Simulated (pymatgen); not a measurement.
# KBr seen with X-rays and with neutrons

KBr, cubic, space group Fm3̄m (No. 225); a = 6.600 Å. Both patterns were computed from this one structure by kinematic theory, for Mo Kα₁ radiation (0.7093 Å) and neutrons of 1.494 Å (nuclear scattering alone). The axis d doesn’t depend on the wavelength, so lines of the same planes stand at the same place.

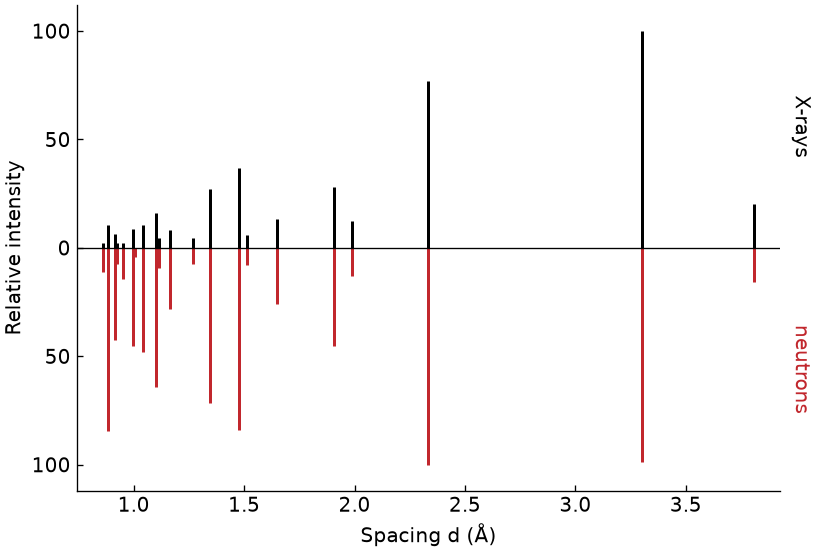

In the range that both cover, (200) (d = 3.300 Å) is the strongest line with X-rays and (220) (d = 2.333 Å) with neutrons. (642) goes from 11 % with X-rays to 85 % with neutrons. X-rays scatter from electrons, so Br with 35 of them outweighs K with 19, and the atoms' scattering falls off towards small d. Neutrons scatter from nuclei, without such a fall-off, and with scattering lengths that have nothing to do with the number of electrons: 6.8 fm for Br and 3.7 fm for K. The X-ray pattern was computed with B factors of 0.3 to 0.4 Å², the neutron pattern with a B factor of 0.3 Å². Both patterns are scaled to their strongest line in the range shown; lines under about 2 % are missing.

Run times and hardware (pymatgen, KBr), all on 1 thread of Arm Neoverse N1, shared host:

| run | wall time |
| --- | --- |
| X-ray powder pattern | 2.6 s |
| neutron powder pattern | 4.7 s |
